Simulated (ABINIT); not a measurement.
**CsSnI3: geometry relaxation (part 1 of 3)**

CsSnI3 (5 atoms in the cell), computed with Kohn-Sham DFT of a periodic cell, PBEsol, PseudoDojo NC SR PBEsol v0.4.1 standard, no spin polarisation (ABINIT 10.8.3).

The structure derives from an entry of the Crystallography Open Database.

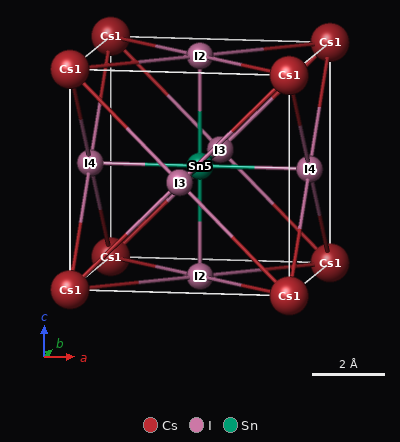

*The starting structure (ball-and-stick view of the cell of the calculation, seen slightly off an axis; atoms are numbered from 1 in the order of the input). An atom can appear more than once, as a periodic image.*

Near neighbours in the periodic cell (some may lie outside the picture): Cs has 12 I at 4.39 Å; I has 4 Cs at 4.39 Å and 2 Sn at 3.10 Å; Sn has 6 I at 3.10 Å.

**The input**
```
pp_dirpath "./"
pseudos "Cs.upf, I.upf, Sn.upf"

acell 3*1.0
rprim
    11.7270734116     0.0000000000     0.0000000000
     0.0000000000    11.7270734116     0.0000000000
     0.0000000000     0.0000000000    11.7270734116
ntypat 3
znucl 55 53 50
natom 5
typat 1 2 2 2 3
chkprim 0
chksymtnons 0
tolsym 1.0e-6
xred
            0.0            0.0            0.0
            1/2            1/2            0.0
            1/2            0.0            1/2
            0.0            1/2            1/2
            1/2            1/2            1/2

ecut 979.609905 eV
ecutsm 0.5

kptopt 1
ngkpt 4 4 4
nshiftk 1
shiftk 0.0 0.0 0.0

ixc -116133

nband 27
occopt 3
tsmear 0.00183747

nstep 80
tolvrs 1.0e-12

iomode 3
prteig 0
prtebands 0
prtwf 0
prtden 0

ionmov 2
optcell 2
ntime 50
tolmxf 2.0e-5
dilatmx 1.08
```

Launch command:
```bash
abinit run.abi > log 2>&1
```

**Output**
```
.Version 10.8.3 of ABINIT
 Symmetries : space group Pm -3 m (#221); Bravais cP (primitive cubic)
================================================================================
 Values of the parameters that define the memory need of the present run
     intxc =       0    ionmov =       2      iscf =       7    lmnmax =       8
     lnmax =       8     mgfft =      72  mpssoang =       4    mqgrid =    3421
     natom =       5  nloc_mem =       1    nspden =       1   nspinor =       1
    nsppol =       1      nsym =      48    n1xccc =    2501    ntypat =       3
    occopt =       3   xclevel =       2
       mpw =       20964          nfft =      373248          nkpt =          10
================================================================================
================================================================================

--------------------------------------------------------------------------------
------------- Echo of variables that govern the present computation ------------
--------------------------------------------------------------------------------
 -outvars: echo values of preprocessed input variables --------
            acell      1.0000000000E+00  1.0000000000E+00  1.0000000000E+00 Bohr
              amu      1.32905430E+02  1.26904470E+02  1.18710000E+02
          chkprim           0
      chksymtnons           0
          dilatmx      1.08000000E+00
             ecut      3.60000000E+01 Hartree
           ecutsm      5.00000000E-01 Hartree
           ionmov           2
              ixc     -116133
         kptrlatt        4    0    0      0    4    0      0    0    4
          kptrlen      4.69082936E+01
            natom           5
            nband          27
            ngfft          72      72      72
             nkpt          10
            nstep          80
             nsym          48
            ntime          50
           ntypat           3
           occopt           3
          optcell           2
           prtden           0
        prtebands           0
           prteig           0
            prtwf           0
            rprim      1.1727073412E+01  0.0000000000E+00  0.0000000000E+00
                       0.0000000000E+00  1.1727073412E+01  0.0000000000E+00
                       0.0000000000E+00  0.0000000000E+00  1.1727073412E+01
          spgroup         221
           tolmxf      2.00000000E-05
           tolsym      1.00000000E-06
           tolvrs      1.00000000E-12
           tsmear      1.83747000E-03 Hartree
            typat      1  2  2  2  3
           xangst      0.0000000000E+00  0.0000000000E+00  0.0000000000E+00
                       3.1028499979E+00  3.1028499979E+00  0.0000000000E+00
                       3.1028499979E+00  0.0000000000E+00  3.1028499979E+00
                       0.0000000000E+00  3.1028499979E+00  3.1028499979E+00
                       3.1028499979E+00  3.1028499979E+00  3.1028499979E+00
            xcart      0.0000000000E+00  0.0000000000E+00  0.0000000000E+00
                       5.8635367058E+00  5.8635367058E+00  0.0000000000E+00
                       5.8635367058E+00  0.0000000000E+00  5.8635367058E+00
                       0.0000000000E+00  5.8635367058E+00  5.8635367058E+00
                       5.8635367058E+00  5.8635367058E+00  5.8635367058E+00
             xred      0.0000000000E+00  0.0000000000E+00  0.0000000000E+00
                       5.0000000000E-01  5.0000000000E-01  0.0000000000E+00
                       5.0000000000E-01  0.0000000000E+00  5.0000000000E-01
                       0.0000000000E+00  5.0000000000E-01  5.0000000000E-01
                       5.0000000000E-01  5.0000000000E-01  5.0000000000E-01
            znucl       55.00000   53.00000   50.00000

================================================================================

 chkinp: Checking input parameters for consistency.

================================================================================
== DATASET  1 ==================================================================

--- !DatasetInfo
iteration_state: {dtset: 1, }
dimensions: {natom: 5, nkpt: 10, mband: 27, nsppol: 1, nspinor: 1, nspden: 1, mpw: 20964, }
cutoff_energies: {ecut:  36.0, pawecutdg:  -1.0, }
electrons: {nelect:   4.40000000E+01, charge:   0.00000000E+00, occopt:   3.00000000E+00, tsmear:   1.83747000E-03, }
meta: {optdriver: 0, ionmov: 2, optcell: 2, iscf: 7, paral_kgb: 0, }
...

 Real(R)+Recip(G) space primitive vectors, cartesian coordinates (Bohr,Bohr^-1):
 R(1)= 11.7270734  0.0000000  0.0000000  G(1)=  0.0852728  0.0000000  0.0000000
 R(2)=  0.0000000 11.7270734  0.0000000  G(2)=  0.0000000  0.0852728  0.0000000
 R(3)=  0.0000000  0.0000000 11.7270734  G(3)=  0.0000000  0.0000000  0.0852728
 Unit cell volume ucvol=  1.6127570E+03 bohr^3
 Angles (23,13,12)=  9.00000000E+01  9.00000000E+01  9.00000000E+01 degrees

 getcut: wavevector=  0.0000  0.0000  0.0000  ngfft=  72  72  72
         ecut(hartree)=     41.990   => boxcut(ratio)=   2.10476

--- Pseudopotential description ------------------------------------------------
- pspini: atom type   1  psp file is ./Cs.upf
  55.00000   9.00000  180301                  znucl, zion, pspdat
12 -116133 3 -1 2384                          pspcod,pspxc,lmax,lloc,mmax
     nproj     2     2     2     2

- pspini: atom type   2  psp file is ./I.upf
  53.00000   7.00000  180301                  znucl, zion, pspdat
12 -116133 2 -1 1182                          pspcod,pspxc,lmax,lloc,mmax
     nproj     2     2     2     0

- pspini: atom type   3  psp file is ./Sn.upf
  50.00000  14.00000  180301                  znucl, zion, pspdat
12 -116133 2 -1 1628                          pspcod,pspxc,lmax,lloc,mmax
     nproj     2     2     2     0

   4.79589600E+03                                ecore*ucvol(ha*bohr**3)
--------------------------------------------------------------------------------

================================================================================

=== [ionmov= 2] Broyden-Fletcher-Goldfarb-Shanno method (forces)
================================================================================

--- Iteration: ( 1/50) Internal Cycle: (1/1)
--------------------------------------------------------------------------------

---SELF-CONSISTENT-FIELD CONVERGENCE--------------------------------------------

--- !BeginCycle
iteration_state: {dtset: 1, itime: 1, icycle: 1, }
solver: {iscf: 7, nstep: 80, nline: 4, wfoptalg: 0, }
tolerances: {tolvrs: 1.00E-12, }
...

     iter   Etot(hartree)      deltaE(h)  residm     vres2
 ETOT  1  -139.57442671680    -1.396E+02 4.507E-01 5.524E+02
 ETOT  2  -141.00407203436    -1.430E+00 1.715E-02 1.865E+02
 ETOT  3  -141.01967130337    -1.560E-02 1.918E-03 5.407E+01
 ETOT  4  -141.02191111194    -2.240E-03 1.092E-03 1.025E+01
 ETOT  5  -141.02224118181    -3.301E-04 6.671E-04 1.434E+00
 ETOT  6  -141.02227265961    -3.148E-05 5.964E-04 1.363E-01
 ETOT  7  -141.02227411951    -1.460E-06 2.089E-04 3.087E-02
 ETOT  8  -141.02227512799    -1.008E-06 1.055E-04 2.010E-03
 ETOT  9  -141.02227516655    -3.855E-08 3.190E-05 3.734E-04
 ETOT 10  -141.02227518139    -1.484E-08 1.829E-05 8.824E-07
 ETOT 11  -141.02227518155    -1.668E-10 1.749E-05 4.513E-08
 ETOT 12  -141.02227518159    -3.465E-11 1.981E-05 1.033E-08
 ETOT 13  -141.02227518158     4.889E-12 1.872E-05 7.200E-10
 ETOT 14  -141.02227518159    -1.188E-11 2.102E-05 1.369E-11
 ETOT 15  -141.02227518160    -5.031E-12 1.930E-05 1.985E-12
 ETOT 16  -141.02227518158     1.518E-11 2.263E-05 4.429E-13

 At SCF step   16       vres2   =  4.43E-13 < tolvrs=  1.00E-12 =>converged.

 Cartesian components of stress tensor (hartree/bohr^3)
  sigma(1 1)=  1.28272934E-05  sigma(3 2)=  0.00000000E+00
  sigma(2 2)=  1.28272934E-05  sigma(3 1)=  0.00000000E+00
  sigma(3 3)=  1.28272934E-05  sigma(2 1)=  0.00000000E+00

--- !ResultsGS
iteration_state: {dtset: 1, itime: 1, icycle: 1, }
comment   : Summary of ground state results
lattice_vectors:
- [ 11.7270734,   0.0000000,   0.0000000, ]
- [  0.0000000,  11.7270734,   0.0000000, ]
- [  0.0000000,   0.0000000,  11.7270734, ]
lattice_lengths: [  11.72707,   11.72707,   11.72707, ]
lattice_angles: [ 90.000,  90.000,  90.000, ] # degrees, (23, 13, 12)
lattice_volume:   1.6127570E+03
convergence: {deltae:  1.518E-11, res2:  4.429E-13, residm:  2.263E-05, diffor: null, }
etotal    :  -1.41022275E+02
entropy   :   0.00000000E+00
fermie    :   8.97770155E-02
cartesian_stress_tensor: # hartree/bohr^3
- [  1.28272934E-05,   0.00000000E+00,   0.00000000E+00, ]
- [  0.00000000E+00,   1.28272934E-05,   0.00000000E+00, ]
- [  0.00000000E+00,   0.00000000E+00,   1.28272934E-05, ]
pressure_GPa:  -3.7739E-01
xred      :
- [  0.0000E+00,   0.0000E+00,   0.0000E+00, Cs]
- [  5.0000E-01,   5.0000E-01,   0.0000E+00,  I]
- [  5.0000E-01,   0.0000E+00,   5.0000E-01,  I]
- [  0.0000E+00,   5.0000E-01,   5.0000E-01,  I]
- [  5.0000E-01,   5.0000E-01,   5.0000E-01, Sn]
cartesian_forces: # hartree/bohr
- [ -0.00000000E+00,  -0.00000000E+00,  -0.00000000E+00, ]
- [ -0.00000000E+00,  -0.00000000E+00,  -0.00000000E+00, ]
- [ -0.00000000E+00,  -0.00000000E+00,  -0.00000000E+00, ]
- [ -0.00000000E+00,  -0.00000000E+00,  -0.00000000E+00, ]
- [ -0.00000000E+00,  -0.00000000E+00,  -0.00000000E+00, ]
force_length_stats: {min:   0.00000000E+00, max:   0.00000000E+00, mean:   0.00000000E+00, }
...

 Integrated electronic density in atomic spheres:
 ------------------------------------------------
 Atom  Sphere_radius  Integrated_density
    1        2.00000          4.49339365
    2        2.00000          2.88965915
    3        2.00000          2.88965915
    4        2.00000          2.88965915
    5        2.00000         10.54153095

---OUTPUT-----------------------------------------------------------------------
```

Cost: the PBEsol cell relaxation behind this (5 atoms in its input) took 19 min (wall time) on one thread of Arm Neoverse V1. The host was shared, so the time is rough.
